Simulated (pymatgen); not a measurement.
# Replacing Li by Rb in LiB₃: what the powder lines tell

LiB₃, tetragonal, space group P4/mmm (No. 123), with a = 4.122 Å and c = 4.359 Å (computed by DFT). Kinematic patterns for neutrons of 2.52 Å, with 30 % of the Li atoms replaced at random by Rb. Each pattern is scaled to its strongest line.

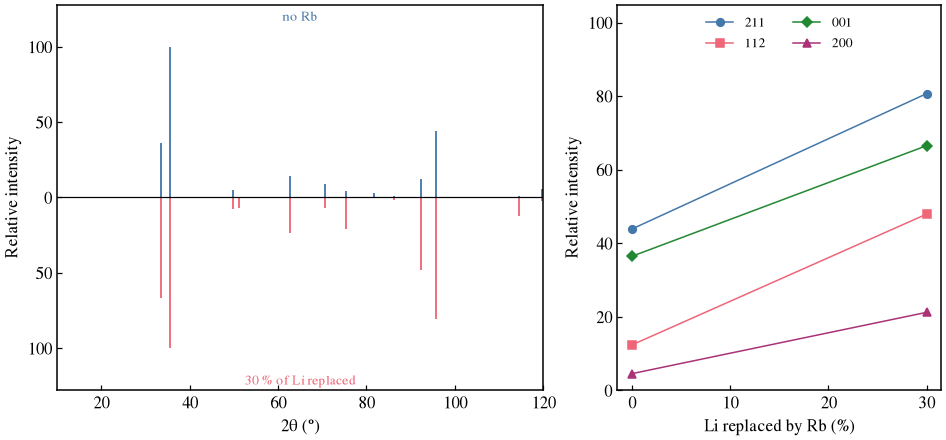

(211) at 95.81° changes most, from 44 % of the strongest line to 81 %. For neutrons Li has a scattering length of −1.9 fm and Rb one of 7.1 fm, so the site's average goes to 0.8 fm. The cell was kept fixed, so the lines stay where they are; in a real solid solution the lattice constants would change too and shift them. The run says nothing on whether this crystal structure is the stable one.

Run times and hardware (pymatgen, neutron powder pattern, LiB3): 2 runs, 1.4 to 1.5 s each, on 1 thread of Arm Neoverse V1, shared host.
